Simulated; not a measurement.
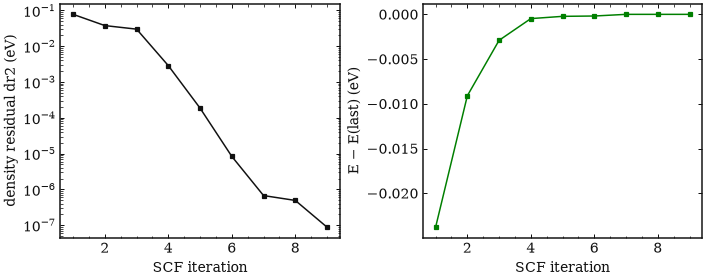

The plot shows the SCF iterations of a calculation: density residual dr2, Harris–Foulkes energy less its last value. The starting density is a sum of atomic densities corrected by a trained network.

Al (8 atoms in the cell), run with an electronic-structure code.

```
crystal:
  lattice:
    - [-2.8362844918, 0.0, 0.0]
    - [-1.4181422459, -2.4562944223, 0.0]
    - [-1.4180004317, -0.8186829309, 18.6442989101]
  atoms:
    - { symbol: Al, position: [-0.06249375, -0.06249375, 0.1875] }
    - { symbol: Al, position: [-0.22914375, -0.22914375, 0.6875] }
    - { symbol: Al, position: [0.0625270833, 0.0625270833, 0.8125] }
    - { symbol: Al, position: [0.2291770833, 0.2291770833, 0.3125] }
    - { symbol: Al, position: [-0.31246875, -0.31246875, 0.9375] }
    - { symbol: Al, position: [-0.14581875, -0.14581875, 0.4375] }
    - { symbol: Al, position: [0.6458354167, 0.6458354167, 0.0625] }
    - { symbol: Al, position: [0.4791854167, 0.4791854167, 0.5625] }
basis:
  ecutwfc: 420
kpoints:
  mp_grid: { grid: [1, 1, 1] }
hamiltonian:
  xc: pbesol
scf:
  occupations: { method: gaussian, width: 0.15 }
  max_iter: 75
output:
  forces: true
  eigenvalues: true
  stress: true
```

Command:
```bash
dft run input.yaml --threads 2 --pin off --max-ram 5120MiB --backend cpu --events-out ev --progress --plain --runs-dir out
```

Did the calculation converge?

Answer. The run converged; it took 9 iterations. The residual falls at every step.

Read the residual at the first and at the last step drawn.

Answer. It starts near 0.08 and ends near 9 × 10⁻⁸ eV.

Is anything amiss with this input?

Answer. The input holds a fault (one k-point for a small cell). The SCF closed all the same, which doesn't make the results meaningful for the real system.

The run behind this (8 atoms in its input) took 0.29 s on 2 threads of AMD EPYC 9R45 (Zen 5), with a peak memory of 0.31 GiB. The host was shared, and the program was a development build.
